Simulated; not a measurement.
# Which axis? Three views of Be₄B

Be₄B (space group P4/nmm, No. 129), a = 3.336 Å and c = 6.986 Å. This is the relaxed structure, by PBEsol.

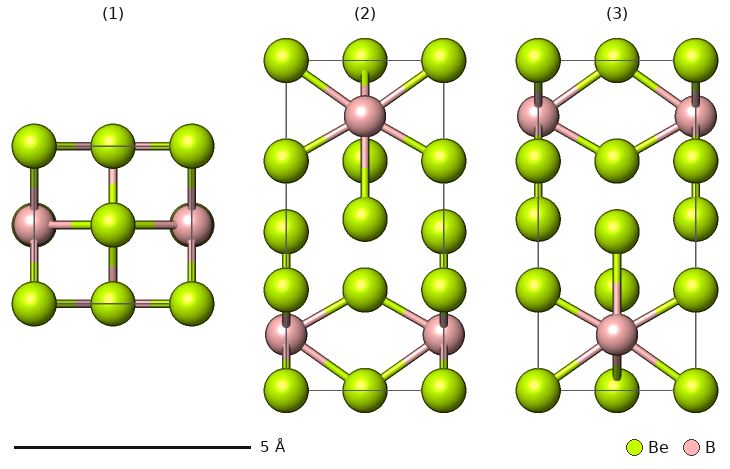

## Read from the plot

1. Which panel looks down c?

## Answers

1. Panel (1). Down c the outline of a tetragonal cell is a square, 3.34 Å on a side. The other two show rectangles of 3.34 by 6.99 Å.

Atoms that lie behind one another merge in such a view: the 28 balls drawn show at 18 places down a, 18 places down b and 9 places down c.

The structure is taken as given: this run doesn't tell whether it is the form that the compound takes at room conditions.

Run time: 37 s on 1 thread of Arm Neoverse V2, shared host (cell relaxation, PBEsol, Be4B, 10 atoms, k-mesh 12×12×6, cutoff 420 eV).
